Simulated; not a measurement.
# The substitutional impurity P_Al in Al2O3 (R-3c) at charge 0, part 2 of 2

Aim: the structure, spin and electronic states of P_Al in Al2O3 (R-3c) with charge 0. The model is a cell of 80 host atoms with 1 Al taken out and 1 P put in.

Plane-wave PAW DFT, PBEsol; relaxation and single points of a defect supercell.

So far: Set-up; Geometry, PBEsol.

## (3) Single point on the relaxed structure

Level of this step: plane-wave PAW DFT, PBEsol; single point of a neutral defect supercell on the structure relaxed with PBEsol; PAW set soft_1.

Defect states can disperse in a cell of this size, so the energy is taken again at a 2×2×2 shifted mesh, on the relaxed structure. This run also reports how far each state near the gap is spread.

The sampling is now a 2×2×2 shifted mesh.

Contents of q0.point/input.yaml:

```yaml
crystal:
  checkpoint: "../q0.relax.run"
  host: checkpoint
basis:
  ecutwfc: 420
  xc_grid: 2
hamiltonian:
  xc: pbesol
  pseudopotentials: { kind: paw, paw: { folder: soft_1 }, xc_functional: pbe }
kpoints:
  mp_grid: { grid: [2, 2, 2], shift: [0.5, 0.5, 0.5] }
scf:
  occupations: { method: fermi_dirac, width: 0.01 }
  max_iter: 80
output:
  forces: true
  eigenvalues: true
  charged_corrections:
    epsilon: [3.29, 3.29, 3.26]
    static_epsilon: [9.66, 9.66, 11.75]
    defect_position: [0.426023, 0.426023, 0.426023]
  eigenstates: { localisation: true }
  populations: true
  band_densities: [{ bands: [v1, v1] }, { bands: [c1, c1] }]
  write_density: true
  write_potential: true
  volumetric_format: npy
checkpoint:
  read: "../q0.relax.run"
  write: "../q0.point.run"
  compress: false
  write_wavefunctions: false
  write_every: 100000
```

Command:

```bash
$ dft run input.yaml --threads 4 --pin off --max-ram 7536MiB --backend cpu --events-out ev --progress --plain --runs-dir out
```

Numbers of over 12 decimals in the logs are rounded to 6 here.

Output:

```text
[...]
crystal.checkpoint: the structure is that of <dir>, a `relax` run, at its step 10: its result, under pbesol at a charge of 0 e; 80 atoms read, 0 with a starting moment; crystal.structure_sha256 for this input is
[...]
Crystal: 80 atoms, lattice volume = 684.717 Å³
Basis set: ecut = 420 eV, 13355 PW (Γ), exchange–correlation on 144×144×144 points (8 copies of the dense FFT grid, shifted against one another)
Bands: 273, of which v1, the nominal top of the filled ones, is band 193 counted from 1 (192 counted from 0)
Symmetry: 1 space group operations
[...]
k-points: 4 of 8 (time reversal used)
[...]
iter 1 solved again at ethr=4.48e-7 eV; its pass at ethr=3.10e-3 eV (dr2=1.73e-3 eV) is discarded
[...]
SCF iter   6: F=-44039.656461 eV  HF=-44039.656461 eV  |F-HF|=4.03e-9  |Δ(HF+E_count)|=   1.02e-7  Δρ=2.72e-6  dr2=3.30e-8  ethr=2.59e-11  ⟨swp⟩=17.8  Hψ=9720  notcnv=0
SCF 1 converged in 6 iterations: F = -44039.656461 eV  dr2 = 3.30e-8
[...]
SCF converged after 6 iterations
Free energy (F): -44039.656461 eV
[...]
Internal energy: -44039.656461 eV  (E = F + TS)
E sigma→0 (E₀):  -44039.656461 eV
Fermi energy:    12.104446 eV
[...]
--- Forces (eV/Å), atoms counted from 1 ---
  atom   1  Al    -0.00398082     0.00054057     0.03098454
  atom   2  P     -0.00069711     0.00065714    -0.01566047
  [... 15 atoms left out ...]
  atom  18  O      0.00297039    -0.02847600    -0.03069717
  [... 1 atom left out ...]
  atom  20  O      0.01402241    -0.01867378     0.04444891
  [... 4 atoms left out ...]
  atom  25  O     -0.02256324     0.01443925    -0.03114064
  atom  26  O     -0.00221516     0.01492797     0.04171549
  [... 6 atoms left out ...]
  atom  33  Al     0.01198968     0.01371326     0.00118409
  [... 13 atoms left out ...]
  atom  47  O      0.01635808     0.01875830    -0.02457955
  [... 1 atom left out ...]
  atom  49  O      0.00380900    -0.02641211     0.03880426
  [... 13 atoms left out ...]
  atom  63  Al     0.00086296    -0.02268497     0.00302280
  [... 17 atoms left out ...]
  max |Σ_I F_I| component: 1.94e-5 eV/Å
--- Band table (eV) ---
[...]
[... further k-points left out ...]
--- Löwdin populations: 80 sites ---
  site symbol       q [e]
     0     Al      1.7658
     1      P      3.7679
  [... 15 atoms left out ...]
    17      O      6.6852
  [... 1 atom left out ...]
    19      O      6.6657
  [... 4 atoms left out ...]
    24      O      6.7724
    25      O      6.7919
  [... 6 atoms left out ...]
    32     Al      1.7568
  [... 13 atoms left out ...]
    46      O      6.7787
  [... 1 atom left out ...]
    48      O      6.6755
  [... 13 atoms left out ...]
    62     Al      1.7588
  [... 17 atoms left out ...]
  spilling = 0.008074 (of n_electrons = 386.000000)
--- Band densities, each state counted as filled ---
  window                                       electrons  max residual (eV)  cut levels
  bands: [v1, v1]                               2.000000             3.5e-9           0
  bands: [c1, c1]                               2.000000             2.6e-4           0
```

It took 69 s on 4 threads of Arm Neoverse V1, shared host; peak memory 3.5 GiB; 4.5 min of CPU time.

Reading the cycles: dr2 is the Hartree energy of the density residual (eV), the measure of convergence; HF is the Harris–Foulkes estimate of the energy, which meets the free energy F at convergence.

Under PBEsol at a 2×2×2 shifted mesh the largest force component on this structure is 0.04 eV/Å.

From eigenstates.tsv, first k-point; energies on the run's zero. The participation number counts the atoms that a state is spread over, of 80; bands count from 0.

| spin | band | energy (eV) | occupation | participation | largest share on | share |
| --- | --- | --- | --- | --- | --- | --- |
| both | 187 | 7.367 | 2.00 | 32.0 | O26 | 0.08 |
| both | 188 | 7.413 | 2.00 | 35.1 | O79 | 0.06 |
| both | 189 | 7.526 | 2.00 | 34.8 | O47 | 0.08 |
| both | 190 | 7.555 | 2.00 | 18.6 | O47 | 0.16 |
| both | 191 | 7.660 | 2.00 | 13.3 | O26 | 0.20 |
| both | 192 | 10.280 | 2.00 | 6.4 | P2 | 0.30 |
| both | 193 | 13.850 | 0.00 | 11.5 | P2 | 0.27 |
| both | 194 | 14.150 | 0.00 | 18.8 | P2 | 0.20 |
| both | 195 | 14.755 | 0.00 | 5.6 | P2 | 0.38 |
| both | 196 | 15.052 | 0.00 | 6.1 | P2 | 0.36 |
| both | 197 | 15.540 | 0.00 | 77.0 | P2 | 0.02 |

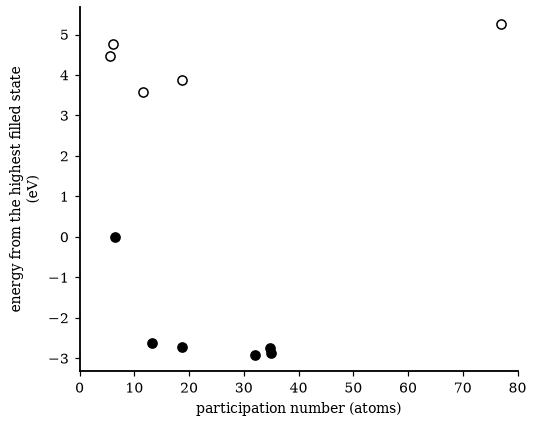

States next to the filling edge at the first k-point: energy against spread. Filled marks are occupied, open marks empty.

Under PBEsol at the first k-point of a 2×2×2 shifted mesh, the highest filled state is spread over 6 of 80 atoms, and the lowest empty one, 3.57 eV above it, is spread over 12 of 80 atoms.

Löwdin populations of the atoms near the centre, and their excess over far atoms of the same element, which can also hold differences between inequivalent host sites (the log counts sites from 0):

| atom | distance from the centre (Å) | electrons | excess |
| --- | --- | --- | --- |
| P2 | 0.21 | 3.768 | - |
| O20 | 1.88 | 6.666 | -0.109 |
| O49 | 1.91 | 6.676 | -0.099 |
| O18 | 1.95 | 6.685 | -0.089 |
| O26 | 2.12 | 6.792 | 0.017 |
| O47 | 2.14 | 6.779 | 0.004 |
| O25 | 2.15 | 6.772 | -0.002 |
| Al1 | 2.63 | 1.766 | 0.021 |

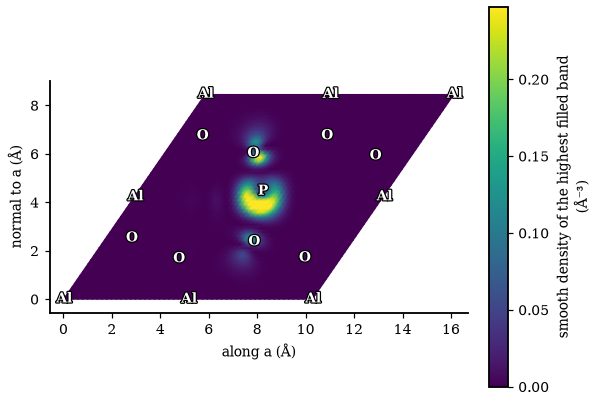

Smooth density of the highest filled band in the ac plane at fractional y = 0.426, through the centre, with atoms of P and O and Al within 0.45 Å of it.

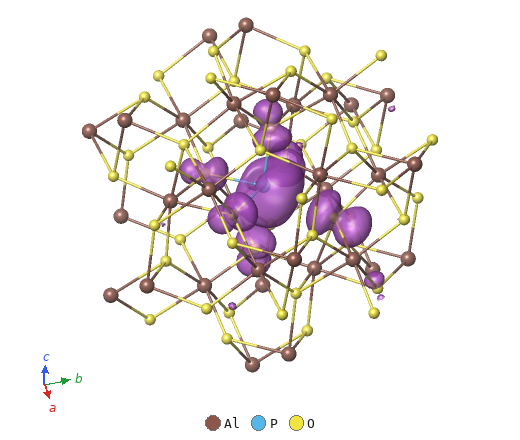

Surface of smooth density of the highest filled band = 0.04 Å⁻³, which holds about 70 % of the integral of its size. Atoms within 5.5 Å of the centre are drawn.

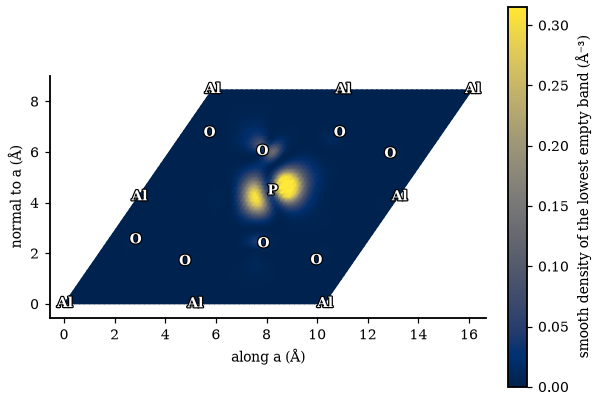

Smooth density of the lowest empty band in the ac plane at fractional y = 0.426, through the centre, with atoms of P and O and Al within 0.45 Å of it.

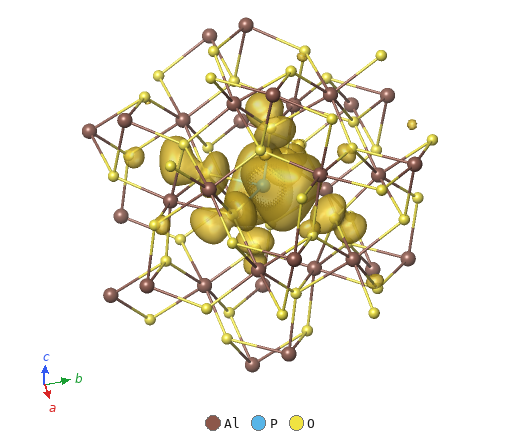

Surface of smooth density of the lowest empty band = 0.016 Å⁻³, which holds about 70 % of the integral of its size. Atoms within 5.5 Å of the centre are drawn.

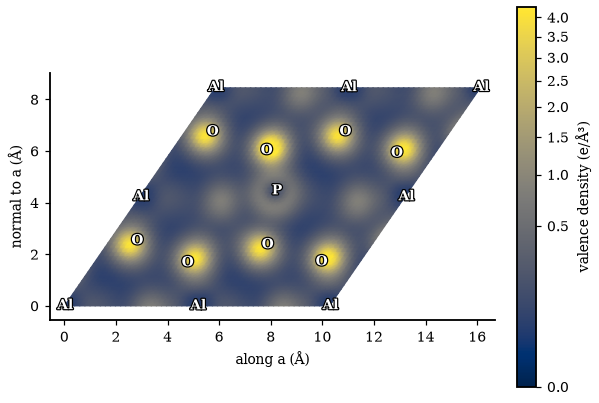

Valence density in the ac plane at fractional y = 0.426, through the centre, with atoms of P and O and Al within 0.45 Å of it. It is the smooth field of the valence electrons, not physical close to the nuclei. The colour scale is stretched toward low values.

From the caveats of place-levels on the PBEsol run of this state at a 2×2×2 shifted mesh, each cut to its opening words:

- charge 0: its displacements don't fall off away from the defect: farther atoms stand 0.016 Å off the host's places

## (4) Results

* charge: 0
* total moment: none, the run has no spin polarisation
* energy gained in the first finished relaxation of this state as set up: 2.62 eV, from the randomly displaced start
* largest displacement from the ideal sites: 0.26 Å
* neighbours of P2: O 1.74, O 1.80, O 1.87, O 2.26, O 2.27, O 2.29 Å
* move of P2 off its site: 0.21 Å
* highest filled state at the first k-point: spread over 6 of 80 atoms
* lowest empty state at the first k-point: 3.57 eV above it, spread over 12 of 80 atoms

**Reading.** At charge 0 the cell relaxes by 2.62 eV from its start (a figure that depends in part on that start) in its first finished relaxation; after the last one (PBEsol) atoms stand up to 0.26 Å from the ideal sites; at the first k-point the highest filled state is spread over 6 of 80 atoms and the lowest empty one lies 3.57 eV above it. place-levels (PBEsol) holds charge 0 at 0 μB, and puts (+1/0) at 3.17 eV (no change of the lowest state) and (0/−1) at 4.98 eV above the valence top, with a gap of 6.04 eV. The energy fell by 2.620 eV from the randomly displaced start; against the sites as typed, O26 ends farthest off, by 0.26 Å, once the mean shift is taken out. Keep in mind: PBEsol makes the gap too small and tends to spread out bound carriers.

[Logs are printed without paths, hosts, clocks, repeated set-up lines and the standing remarks that a program may print on its own settings, such as how far it seeks lower states.]

[Hosts, paths, dates, database ids (printed as entryN), source tags and the programs' standing remarks are cut or masked in the printed files.]

[A defect's name tells the site on which it was built; relaxed atoms can leave that site.]

[For some hosts the program warned that the k-mesh of the response run may be too coarse for force constants and the static dielectric constant; such warnings are not shown here.]
